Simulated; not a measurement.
# Neighbours in Hf, shell by shell

Hf in the cubic space group Fm3̄m, with a = 4.419 Å. This is the relaxed structure, by PBEsol.

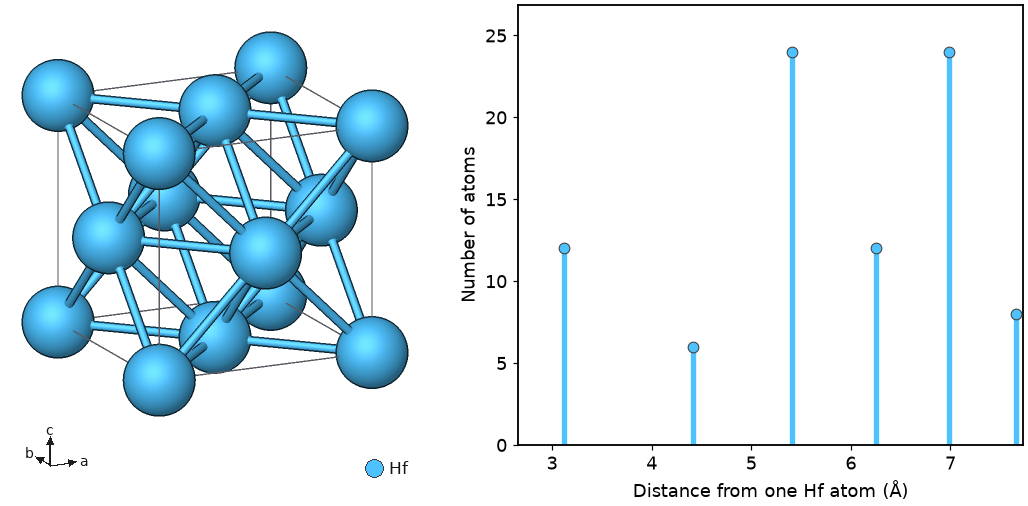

Counting outward from one Hf, the atoms come in shells: 12 Hf at 3.12 Å, 6 Hf at 4.42 Å, 24 Hf at 5.41 Å and 12 Hf at 6.25 Å. Twelve nearest neighbours, six at √2 and 24 at √3 times their distance mark a face-centred cubic lattice. These are the distances at which a pair distribution function of the crystal peaks.

| distance (Å) | element | atoms |
| --- | --- | --- |
| 3.125 | Hf | 12 |
| 4.419 | Hf | 6 |
| 5.412 | Hf | 24 |
| 6.249 | Hf | 12 |
| 6.987 | Hf | 24 |
| 7.654 | Hf | 8 |

Hf normally takes another structure (P6₃/mmc).

The underlying crystal structure is not the ambient form of Hf, or its cell was measured under non-ambient conditions.

Cost of the run (cell relaxation, PBEsol, Hf, 1 atom, k-mesh 14×14×14, cutoff 420 eV): 4.4 s of wall time on 4 threads of Arm Neoverse V2, shared host.
